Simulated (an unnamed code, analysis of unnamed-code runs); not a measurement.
## H_i (bond centre, by N) in GaN (F-43m), charge 0

Aim: the structure, spin and electronic states of H_i (bond centre, by N) in GaN (F-43m) with charge 0. The model is a cell of 54 host atoms with 1 H put in.

Method: plane-wave PAW DFT, PBE; relaxation and single points of a defect supercell, in the unnamed code.

### 1. Starting point

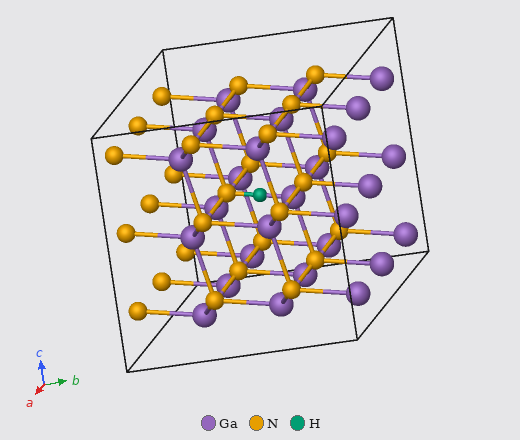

The starting structure, seen slightly off an axis (gallium purple, nitrogen orange, hydrogen teal).

The cell holds 55 atoms: 27 Ga, 27 N and 1 H. Its edges and angles: a = 9.650 Å, b = 9.650 Å, c = 9.650 Å, α = 60.0°, β = 60.0°, γ = 60.0°. It derives from GaN (space group F-43m). Nearest the centre at fractional (0.375, 0.542, 0.375): H55 at 0.00 Å, Ga33 at 0.98 Å, N28 at 0.98 Å, N34 at 2.48 Å, N16 at 2.48 Å, N32 at 2.48 Å, Ga29 at 2.48 Å, Ga45 at 2.48 Å.

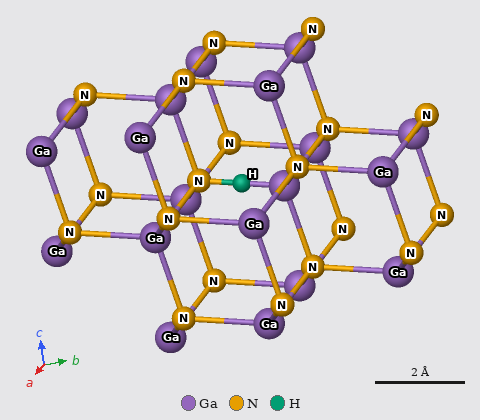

The atoms within 5 Å of the centre.

Coordinates:

```xyz
55
Lattice="0.0000 6.8233 6.8233 6.8233 0.0000 6.8233 6.8233 6.8233 0.0000" Properties=species:S:1:pos:R:3 pbc="T T T"
Ga    0.0000    0.0000    0.0000
N     1.1372    1.1372    1.1372
Ga    2.2744    2.2744    0.0000
N     3.4116    3.4116    1.1372
Ga    4.5488    4.5488    0.0000
N     5.6861    5.6861    1.1372
Ga    2.2744    0.0000    2.2744
N     3.4116    1.1372    3.4116
Ga    4.5488    2.2744    2.2744
N     5.6861    3.4116    3.4116
Ga    6.8233    4.5488    2.2744
N     7.9605    5.6861    3.4116
Ga    4.5488    0.0000    4.5488
N     5.6861    1.1372    5.6861
Ga    6.8233    2.2744    4.5488
N     7.9605    3.4116    5.6861
Ga    9.0977    4.5488    4.5488
N    10.2349    5.6861    5.6861
Ga    0.0000    2.2744    2.2744
N     1.1372    3.4116    3.4116
Ga    2.2744    4.5488    2.2744
N     3.4116    5.6861    3.4116
Ga    4.5488    6.8233    2.2744
N     5.6861    7.9605    3.4116
Ga    2.2744    2.2744    4.5488
N     3.4116    3.4116    5.6861
Ga    4.5488    4.5488    4.5488
N     5.6861    5.6861    5.6861
Ga    6.8233    6.8233    4.5488
N     7.9605    7.9605    5.6861
Ga    4.5488    2.2744    6.8233
N     5.6861    3.4116    7.9605
Ga    6.8233    4.5488    6.8233
N     7.9605    5.6861    7.9605
Ga    9.0977    6.8233    6.8233
N    10.2349    7.9605    7.9605
Ga    0.0000    4.5488    4.5488
N     1.1372    5.6861    5.6861
Ga    2.2744    6.8233    4.5488
N     3.4116    7.9605    5.6861
Ga    4.5488    9.0977    4.5488
N     5.6861   10.2349    5.6861
Ga    2.2744    4.5488    6.8233
N     3.4116    5.6861    7.9605
Ga    4.5488    6.8233    6.8233
N     5.6861    7.9605    7.9605
Ga    6.8233    9.0977    6.8233
N     7.9605   10.2349    7.9605
Ga    4.5488    4.5488    9.0977
N     5.6861    5.6861   10.2349
Ga    6.8233    6.8233    9.0977
N     7.9605    7.9605   10.2349
Ga    9.0977    9.0977    9.0977
N    10.2349   10.2349   10.2349
H     6.2547    5.1174    6.2547
```

The host's dielectric constants go in as inputs: 6.00 for the electrons alone, 10.56 with the ions, computed on the host (DFPT, PBEsol, on the r2SCAN cell), and a cell off the functional's own equilibrium shifts the ionic part.

The cell's shortest repeat is 9.6 Å.

The total moment is held at 1 μB.

### 2. Relaxing the atoms, PBE

Random displacements of about 0.05 Å break the site symmetry at the start, so that the relaxation can reach a distorted minimum if there is one. Forces are taken at the zone centre alone. The electron count is odd, so at least one spin is unpaired; this run locks the moment at 1 μB.

Input file q0_M1.relax_smeared/input.yaml:

```yaml
crystal:
  lattice:
    - [0.0, 2.27442012, 2.27442012]
    - [2.27442012, 0.0, 2.27442012]
    - [2.27442012, 2.27442012, 0.0]
  atoms:
    - { symbol: Ga, position: [0.0, 0.0, 0.0] }
    - { symbol: "N", position: [0.25, 0.25, 0.25] }
  supercell: [3, 3, 3]
  defects: [{ interstitial: { symbol: H, position: [0.375, 0.541667, 0.375] } }]
basis:
  ecutwfc: 420
  xc_grid: 2
hamiltonian:
  xc: pbe
  pseudopotentials: { kind: paw, paw: { folder: soft_1 } }
kpoints:
  mp_grid: { grid: [1, 1, 1] }
magnetization:
  spin_polarized: true
  initial_magnetization: 1
  spin_locking: { lock_magnetization: hard }
scf:
  occupations: { method: fermi_dirac, width: 0.01 }
  max_iter: 80
output:
  forces: true
  charged_corrections: { epsilon: 6.0, static_epsilon: 10.56 }
relax:
  f_tol: 0.01
  max_steps: 80
  random_displacement: { amplitude: 0.05, seed: 4795 }
checkpoint:
  write: "../q0_M1.relax_smeared.run"
  compress: false
  write_wavefunctions: true
  write_every: 100000
```

Started as:

```bash
$ dft run input.yaml --threads 4 --pin off --max-ram 7536MiB --backend cpu --events-out ev --progress --plain --runs-dir out
```

Numbers of over 12 decimals in the logs are rounded to 6 here.

Log:

```text
[... repeated set-up lines and file paths are left out, and long positions are rounded to six places ...]
Engine: dft, aarch64-unknown-linux-gnu
Pseudopotentials: kind: paw
Pseudopotential: Ga, paw, valence charge 13, recommended cutoff 420 eV (normal), soft_1/Ga.paw
Pseudopotential: N, paw, valence charge 5, recommended cutoff 420 eV (normal), soft_1/N.paw
Pseudopotential: H, paw, valence charge 1, recommended cutoff 420 eV (normal), soft_1/H.paw
Functional definition: PBE
  parameter kappa = 0.804
  parameter beta = 0.066725
  exchange = pbe_x(kappa = kappa, mu = beta*pi^2/3)
  correlation = pbe_c(beta = beta)
Crystal: 55 atoms, lattice volume = 635.339 Å³
Basis set: ecut = 420 eV, 12387 PW (Γ), exchange–correlation on 144×144×144 points (8 copies of the dense FFT grid, shifted against one another)
Bands: 299, of which v1, the nominal top of the filled ones, is band 244 counted from 1 (243 counted from 0)
Symmetry: 1 space group operations
k-points: 1
Non-local potential: Ga, projectors of the file, l = 0: 2, l = 1: 2, l = 2: 3, l = 3: 1
Non-local potential: N, projectors of the file, l = 0: 2, l = 1: 2, l = 2: 1
Non-local potential: H, projectors of the file, l = 0: 2, l = 1: 1
PAW form: soft (Blöchl's): semilocal exchange-correlation on the pseudo side does not see the compensation charge
PAW one-centre angular grid: Ga, 590 points (default); XC on 64 Gauss nodes
PAW one-centre angular grid: N, 110 points (default); XC on 64 Gauss nodes
PAW one-centre angular grid: H, 110 points (default); XC on 64 Gauss nodes
Initial density: superposition of atomic densities (chi_scale 0.1, normalization cell, long waves kept (reshape's long-wave potential 0.03 eV rms))
Starting moments: Σ|m| = 1 μB on 55 of 55 sites
Initial wavefunctions: pseudopotential atomic-orbital guess
Functional: x = pbe(κ = 0.804, μ = 0.219515), c = pbe(β = 0.066725)
SCF iter   1: F=—  HF=-112550.347505 eV  |F-HF|=—  |Δ(HF+E_count)|=         —  Δρ=5.88e-2 (↑5.63e-2 ↓5.88e-2)  dr2=7.58e1  dr2_m=2.80e-2  M=1.000 μB ∫|m|=1.069 μB  β_m=0.30  ethr=3.10e-3  ⟨swp⟩=6.0  Hψ=2219  notcnv=0  defer=72
preconditioner: auto → Resta (q_TF=auto, 2.610 Å⁻¹)  ε∞=4.8  [insulator: Δε(μ)=2.201 eV  Ē_g=16.689 eV  σ=0.010 eV  W_gap=1.00  n_scr=180 (ndim 8)  ℏωp=32.5 eV  f_vac=0.000  D(μ)=0.00/eV (n_scr^D=0)  ε∞_Penn≈4.8]
spin=Collinear: Resta preconditioning applied to the charge; magnetization (m = ρ↑ − ρ↓) channel mixes plain (no charge-response kernel on spin).
SCF iter   2: F=—  HF=-112535.362567 eV  |F-HF|=—  |Δ(HF+E_count)|=    1.50e1  Δρ=3.55e-2 (↑3.34e-2 ↓3.55e-2)  dr2=2.39e1  dr2_m=1.43e-2  M=1.000 μB ∫|m|=1.078 μB  β_m=0.48  ethr=3.10e-3  ⟨swp⟩=2.0  Hψ=819  notcnv=0  defer=103
SCF iter   3: F=—  HF=-112529.704000 eV  |F-HF|=—  |Δ(HF+E_count)|=    5.66e0  Δρ=1.17e-2 (↑1.10e-2 ↓1.17e-2)  dr2=2.07e0  dr2_m=1.51e-3  M=1.000 μB ∫|m|=1.107 μB  β_m=0.69  ethr=3.10e-3  ⟨swp⟩=4.0  Hψ=999  notcnv=0  defer=103
SCF iter   4: F=—  HF=-112529.444692 eV  |F-HF|=—  |Δ(HF+E_count)|=   2.59e-1  Δρ=1.98e-3 (↑1.98e-3 ↓1.96e-3)  dr2=9.92e-2  dr2_m=3.21e-5  M=1.000 μB ∫|m|=1.132 μB  β_m=0.69  ethr=4.24e-4  ⟨swp⟩=3.0  Hψ=1192  notcnv=0  defer=100
SCF iter   5: F=—  HF=-112529.459496 eV  |F-HF|=—  |Δ(HF+E_count)|=   1.48e-2  Δρ=1.46e-3 (↑1.45e-3 ↓1.46e-3)  dr2=2.98e-2  dr2_m=7.84e-6  M=1.000 μB ∫|m|=1.134 μB  β_m=0.79  ethr=2.04e-5  ⟨swp⟩=3.0  Hψ=998  notcnv=0  defer=100
SCF iter   6: F=—  HF=-112529.478489 eV  |F-HF|=—  |Δ(HF+E_count)|=   1.90e-2  Δρ=3.73e-4 (↑3.67e-4 ↓3.73e-4)  dr2=3.37e-3  dr2_m=5.71e-7  M=1.000 μB ∫|m|=1.135 μB  β_m=0.82  ethr=6.12e-6  ⟨swp⟩=4.0  Hψ=1005  notcnv=0  defer=100
SCF iter   7: F=—  HF=-112529.480735 eV  |F-HF|=—  |Δ(HF+E_count)|=   2.25e-3  Δρ=1.75e-4 (↑1.75e-4 ↓1.67e-4)  dr2=7.36e-4  dr2_m=4.40e-7  M=1.000 μB ∫|m|=1.135 μB  β_m=0.70  ethr=6.91e-7  ⟨swp⟩=3.0  Hψ=998  notcnv=0  defer=100
SCF iter   8: F=—  HF=-112529.481132 eV  |F-HF|=—  |Δ(HF+E_count)|=   3.98e-4  Δρ=4.06e-5 (↑4.06e-5 ↓4.01e-5)  dr2=2.77e-5  dr2_m=1.78e-8  M=1.000 μB ∫|m|=1.135 μB  β_m=0.85  ethr=1.51e-7  ⟨swp⟩=2.0  Hψ=1084  notcnv=0  defer=100
SCF iter   9: F=—  HF=-112529.481183 eV  |F-HF|=—  |Δ(HF+E_count)|=   5.09e-5  Δρ=1.46e-5 (↑1.46e-5 ↓1.44e-5)  dr2=4.75e-6  dr2_m=2.50e-9  M=1.000 μB ∫|m|=1.135 μB  β_m=0.73  ethr=5.68e-9  ⟨swp⟩=2.0  Hψ=985  notcnv=0  defer=100
SCF iter  10: F=-112529.481183 eV  HF=-112529.481183 eV  |F-HF|=1.23e-7  |Δ(HF+E_count)|=   4.95e-7  Δρ=3.83e-6 (↑3.83e-6 ↓3.80e-6)  dr2=2.44e-7  dr2_m=5.56e-10  M=1.000 μB ∫|m|=1.135 μB  ethr=5.13e-10  ⟨swp⟩=5.0  Hψ=1914  notcnv=0
SCF 1 converged in 10 iterations: F = -112529.481183 eV  dr2 = 2.44e-7
  greatest PAW one-centre occupation: 0.996 electrons in one spin orbital (limit 2), on the Ga atom at site 32 (counted from 0), in its partial waves of l = 2
relax step   1: F+E_penalty+E_count = -112529.48118291 eV  Δ(F+E_penalty+E_count) = +0.000e0 eV  max|allowed force component| = 2.683e1 eV/Å  Δτ_max = 0.0000 Å  (10 SCF iters, dr2 threshold 2.50e-6 eV, accepted)
[... the SCF cycles and remarks between the steps are left out from here to the last step ...]
relax step   2: F+E_penalty+E_count = -112536.40205420 eV  Δ(F+E_penalty+E_count) = -6.921e0 eV  max|allowed force component| = 1.011e1 eV/Å  Δτ_max = 0.1217 Å  (6 SCF iters, dr2 threshold 1.00e-4 eV, accepted)
relax step   3: F+E_penalty+E_count = -112538.96345737 eV  Δ(F+E_penalty+E_count) = -2.561e0 eV  max|allowed force component| = 4.160e0 eV/Å  Δτ_max = 0.1468 Å  (6 SCF iters, dr2 threshold 1.00e-4 eV, accepted)
relax step   4: F+E_penalty+E_count = -112540.03880069 eV  Δ(F+E_penalty+E_count) = -1.075e0 eV  max|allowed force component| = 8.846e-1 eV/Å  Δτ_max = 0.2000 Å  (6 SCF iters, dr2 threshold 1.00e-4 eV, accepted)
relax step   5: F+E_penalty+E_count = -112540.12990080 eV  Δ(F+E_penalty+E_count) = -9.110e-2 eV  max|allowed force component| = 5.285e-1 eV/Å  Δτ_max = 0.1169 Å  (5 SCF iters, dr2 threshold 4.89e-5 eV, accepted)
relax step   6: F+E_penalty+E_count = -112540.14740392 eV  Δ(F+E_penalty+E_count) = -1.750e-2 eV  max|allowed force component| = 9.568e-2 eV/Å  Δτ_max = 0.0366 Å  (5 SCF iters, dr2 threshold 1.75e-5 eV, accepted)
relax step   7: F+E_penalty+E_count = -112540.14069425 eV  Δ(F+E_penalty+E_count) = +6.710e-3 eV  max|allowed force component| = 2.081e-1 eV/Å  Δτ_max = 0.0788 Å  (7 SCF iters, dr2 threshold 5.72e-7 eV, rejected (line search))
relax step   8: F+E_penalty+E_count = -112540.14880613 eV  Δ(F+E_penalty+E_count) = -1.402e-3 eV  max|allowed force component| = 1.992e-2 eV/Å  Δτ_max = 0.0394 Å  (8 SCF iters, accepted)
relax step   9: F+E_penalty+E_count = -112540.14975439 eV  Δ(F+E_penalty+E_count) = -9.483e-4 eV  max|allowed force component| = 1.777e-2 eV/Å  Δτ_max = 0.0806 Å  (8 SCF iters, accepted)
relax step  10: F+E_penalty+E_count = -112540.14855231 eV  Δ(F+E_penalty+E_count) = +1.202e-3 eV  max|allowed force component| = 2.471e-1 eV/Å  Δτ_max = 0.1463 Å  (8 SCF iters, rejected (line search))
relax step  11: F+E_penalty+E_count = -112540.15037415 eV  Δ(F+E_penalty+E_count) = -6.198e-4 eV  max|allowed force component| = 1.105e-2 eV/Å  Δτ_max = 0.0629 Å  (8 SCF iters, accepted)
relax step  12: F+E_penalty+E_count = -112540.15022690 eV  Δ(F+E_penalty+E_count) = +1.473e-4 eV  max|allowed force component| = 7.333e-2 eV/Å  Δτ_max = 0.0746 Å  (8 SCF iters, rejected (line search))
relax step  13: F+E_penalty+E_count = -112540.15051686 eV  Δ(F+E_penalty+E_count) = -1.427e-4 eV  max|allowed force component| = 1.726e-3 eV/Å  Δτ_max = 0.0265 Å  (7 SCF iters, accepted)
relax step  14: F+E_penalty+E_count = -112540.15050640 eV  Δ(F+E_penalty+E_count) = +1.046e-5 eV  max|allowed force component| = 2.011e-2 eV/Å  Δτ_max = 0.0272 Å  (6 SCF iters, rejected (line search))
SCF iter   1: F=—  HF=-112540.150156 eV  |F-HF|=—  |Δ(HF+E_count)|=         —  Δρ=2.42e-4 (↑2.25e-4 ↓2.42e-4)  dr2=4.58e-4  dr2_m=7.90e-7  M=1.000 μB ∫|m|=1.131 μB  β_m=0.30  ethr=8.96e-7  ⟨swp⟩=6.0  Hψ=1666  notcnv=0  defer=25
SCF iter   2: F=—  HF=-112540.150121 eV  |F-HF|=—  |Δ(HF+E_count)|=   3.52e-5  Δρ=1.72e-4 (↑1.60e-4 ↓1.72e-4)  dr2=2.23e-4  dr2_m=4.01e-7  M=1.000 μB ∫|m|=1.131 μB  β_m=0.64  ethr=9.41e-8  ⟨swp⟩=2.0  Hψ=696  notcnv=0  defer=25
SCF iter   3: F=—  HF=-112540.150112 eV  |F-HF|=—  |Δ(HF+E_count)|=   8.74e-6  Δρ=2.20e-5 (↑2.14e-5 ↓2.20e-5)  dr2=9.38e-6  dr2_m=4.27e-9  M=1.000 μB ∫|m|=1.131 μB  β_m=0.62  ethr=4.57e-8  ⟨swp⟩=2.0  Hψ=986  notcnv=0  defer=25
SCF iter   4: F=—  HF=-112540.150528 eV  |F-HF|=—  |Δ(HF+E_count)|=   4.16e-4  Δρ=7.77e-6 (↑7.59e-6 ↓7.77e-6)  dr2=1.28e-6  dr2_m=9.13e-10  M=1.000 μB ∫|m|=1.131 μB  β_m=0.79  ethr=1.93e-9  ⟨swp⟩=2.0  Hψ=983  notcnv=0  defer=25
SCF iter   5: F=—  HF=-112540.150528 eV  |F-HF|=—  |Δ(HF+E_count)|=   1.49e-7  Δρ=3.13e-6 (↑3.13e-6 ↓3.08e-6)  dr2=2.29e-7  dr2_m=2.61e-10  M=1.000 μB ∫|m|=1.131 μB  β_m=0.72  ethr=2.63e-10  ⟨swp⟩=2.0  Hψ=983  notcnv=0  defer=25
SCF iter   6: F=-112540.150528 eV  HF=-112540.150528 eV  |F-HF|=3.06e-10  |Δ(HF+E_count)|=   1.84e-8  Δρ=9.85e-7 (↑9.74e-7 ↓9.85e-7)  dr2=2.48e-8  dr2_m=4.68e-11  M=1.000 μB ∫|m|=1.131 μB  ethr=2.05e-11  ⟨swp⟩=4.0  Hψ=1906  notcnv=0
SCF 15 converged in 6 iterations: F = -112540.150528 eV  dr2 = 2.48e-8
relax step  15: F+E_penalty+E_count = -112540.15052826 eV  Δ(F+E_penalty+E_count) = -1.140e-5 eV  max|allowed force component| = 8.498e-3 eV/Å  Δτ_max = 0.0134 Å  (6 SCF iters, accepted)
NSCF: frozen V_eff on 1 k-points
the band table was solved once a step of the walk had ended and its energy, with any forces and stress, was formed, with the checks that follow a solve (2149 applications of the Hamiltonian). They found nothing against the state; [...]
SCF converged after 6 iterations
Stability checked in part: among states of this total moment the steps that led to this state did not find it unstable. No probe was made; neither looks for a lower state of another moment (fixed_total_moment; see scf.lower_state_search)
Magnetization: 1.0000 μB (244.0000 up, 243.0000 down)
Absolute magnetization: 1.0583 μB (∫|ρ↑−ρ↓|, with the PAW one-centre terms)
Spin contamination: 0.0002 ħ² per cell (⟨S²⟩ above its minimum at these occupations)
Per-site moments (μB) at R_I (Å): [(0.00356978, 0.811570), (0.014394, 0.811050), (0.00306718, 0.792087), [... 52 left out ...]
Free energy (F): -112540.150528 eV
Harris-Foulkes:  -112540.150528 eV  (|F-HF|=3.06e-10)
Internal energy: -112540.150528 eV  (E = F + TS)
E sigma→0 (E₀):  -112540.150528 eV
Fermi energy:    10.819880 (↑ 11.650939, ↓ 10.134613) eV
--- Per-component energies (eV) ---
  E_band       = -297.547264
  E_kinetic    = 6523.884903
  E_local      = -38960.936914  (includes V_loc(G=0)·N_el)
  E_nonlocal   = -1474.168006
  E_hartree    = 24471.795034
  E_xc         = -3305.574157
  E_vxc        = -3539.105233  (∫ρ·V_xc dr)
  E_paw        = -57373.722161  (= ΣΔE_a)
  E_vpaw       = -11790.833129  (= ΣTr[D̂ρ^β])
  E_aug_tail   = 0.019094  (compensation charges beyond the density's cutoff)
  E_ewald      = -42421.448322
  E_smearing   = -0.000000  (= −TS)
  E_closure    = -0.000000  (closes the sum)
  Σ components = -112540.150528   (vs F -112540.150528, Δ=0.00e0)
--- Forces (eV/Å), atoms counted from 1 ---
  atom   1  Ga    -0.00087134     0.00123728    -0.00027518
  atom   2  N      0.00052412    -0.00058840     0.00285204
  [... 13 atoms left out ...]
  atom  16  N      0.00117617     0.00122956     0.00028089
  [... 10 atoms left out ...]
  atom  27  Ga     0.00395911     0.00849652     0.00264462
  atom  28  N      0.00108761     0.00226061    -0.00226727
  atom  29  Ga    -0.00685325    -0.00607849     0.00715996
  [... 2 atoms left out ...]
  atom  32  N     -0.00298250    -0.00089795     0.00069751
  atom  33  Ga     0.00533297     0.00470953    -0.00347379
  atom  34  N      0.00117690    -0.00081809    -0.00170994
  atom  35  Ga    -0.00175335    -0.00266976     0.00303877
  [... 9 atoms left out ...]
  atom  45  Ga     0.00470893    -0.00223243    -0.00807620
  [... 9 atoms left out ...]
  atom  55  H     -0.00216063     0.00220645    -0.00193843
  max |Σ_I F_I| component: 1.28e-4 eV/Å
--- Band table (eV) ---
  k-point 0 ↑: bands = ["-6.9391", "-6.3629", "-6.0008", "-5.9654", [... 291 left out ...] "17.9170", "18.9652", "19.1425", "19.2166"]
  k-point 0 ↓: bands = ["-6.9149", "-6.3383", "-5.9806", "-5.9464", [... 291 left out ...] "17.9798", "19.0078", "19.1831", "19.2597"]
--- Relaxed structure (15 steps of the walk, 11 accepted, 0 SCFs on fresh bases) ---
  F+E_penalty+E_count = -112540.15052826 eV   max|allowed force component| = 8.498e-3 eV/Å
  atoms:
    - { symbol: Ga, position: [-0.000927, 0.000934, 0.000362] }
    - { symbol: N, position: [0.082576, 0.085556, 0.082678] }
    [... 13 atoms left out ...]
    - { symbol: N, position: [0.077333, 0.754055, 0.418974] }
    [... 10 atoms left out ...]
    - { symbol: Ga, position: [0.331912, 0.321906, 0.331913] }
    - { symbol: N, position: [0.432671, 0.380377, 0.421056] }
    - { symbol: Ga, position: [0.331791, 0.332846, 0.670347] }
    [... 2 atoms left out ...]
    - { symbol: N, position: [0.414589, 0.753409, 0.084201] }
    - { symbol: Ga, position: [0.308708, 0.731102, 0.318273] }
    - { symbol: N, position: [0.416432, 0.754053, 0.418975] }
    - { symbol: Ga, position: [0.331147, 0.667658, 0.670236] }
    [... 9 atoms left out ...]
    - { symbol: Ga, position: [0.681041, 0.321918, 0.331907] }
    [... 9 atoms left out ...]
    - { symbol: H, position: [0.412309, 0.501880, 0.340225] }
```

Wall time 3.5 min (4 threads of Arm Neoverse V1, shared host); peak memory 1.5 GiB.

The steps of the relaxation:

```
step  energy less that of the first step (eV)  largest force component (eV/Å)
   1                                   0.0000                         26.8339
   2                                  -6.9209                         10.1082
   3                                  -9.4823                          4.1596
   4                                 -10.5576                          0.8846
   5                                 -10.6487                          0.5285
   6                                 -10.6662                          0.0957
   7                                 -10.6595                          0.2081
   8                                 -10.6676                          0.0199
   9                                 -10.6686                          0.0178
  10                                 -10.6674                          0.2471
  11                                 -10.6692                          0.0111
  12                                 -10.6690                          0.0733
  13                                 -10.6693                          0.0017
  14                                 -10.6693                          0.0201
  15                                 -10.6693                          0.0085
```

Relaxation steps 7, 10, 12, 14 were tried and not accepted.

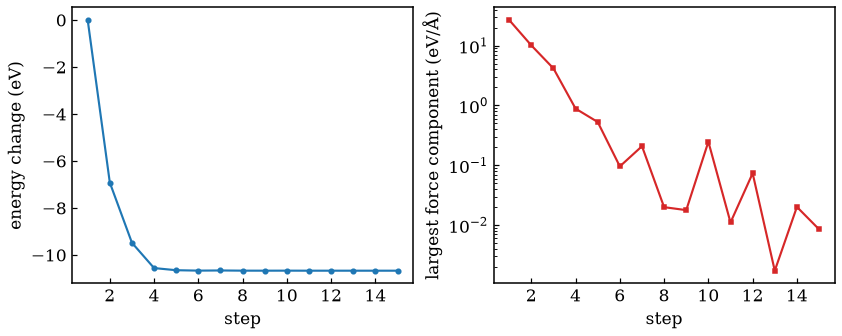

Energy and largest force along the relaxation.

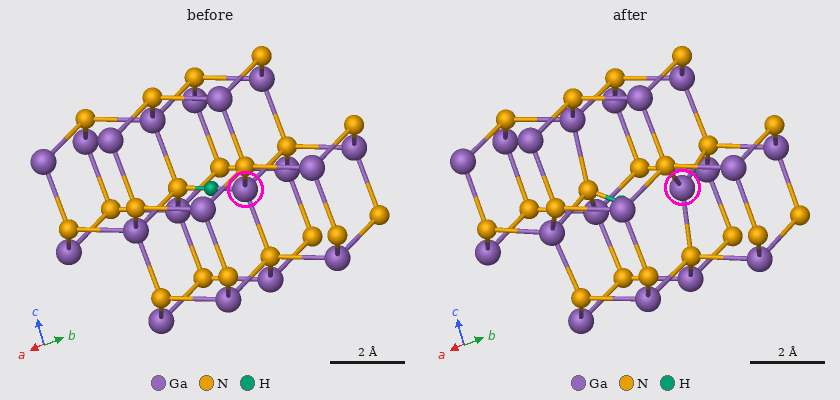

Before and after: the atoms that start within 5 Å of the centre. Ga33, which moves most, is ringed if it is among them. H lies hidden behind other atoms in this view.

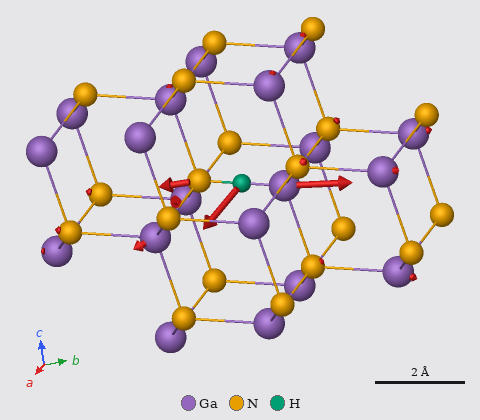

Displacements in the relaxation from the typed sites near the centre, exaggerated, the mean shift taken out; the longest in the cell stands for 0.51 Å.

The atoms that moved most (Å, from the sites as typed, ahead of the random displacement, the mean shift of all atoms taken out):

```
atom      dx      dy      dz  length
Ga33   0.339  -0.271   0.271   0.512
 H55  -0.507   0.017  -0.017   0.507
 N28  -0.216   0.139  -0.139   0.292
Ga27  -0.086  -0.020  -0.088   0.124
Ga45  -0.086   0.088   0.020   0.124
Ga19   0.020  -0.046   0.046   0.069
 Ga3   0.041  -0.037   0.013   0.056
Ga21   0.041  -0.013   0.037   0.056
```

The largest force component ends at 0.0085 eV/Å, within the tolerance of 0.01 eV/Å. The energy fell by 10.67 eV, counted from the randomly displaced start.

Neighbours of H55 at the end:

```
atom  distance (Å)
 N28         1.015
Ga33         1.862
Ga27         2.274
Ga45         2.275
 N32         2.449
Ga29         2.647
 N16         2.911
 N34         2.911
 N26         2.948
 N44         2.948
```

(Continued in part 2 of 2.)

[Logs are printed without paths, hosts, clocks, repeated set-up lines and the standing remarks that a program may print on its own settings, such as how far it seeks lower states.]

[Hosts, paths, dates, database ids (printed as entryN), source tags and the programs' standing remarks are cut or masked in the printed files.]

[A defect's name tells the site on which it was built; relaxed atoms can leave that site.]

[For some hosts the program warned that the k-mesh of the response run may be too coarse for force constants and the static dielectric constant; such warnings are not shown here.]
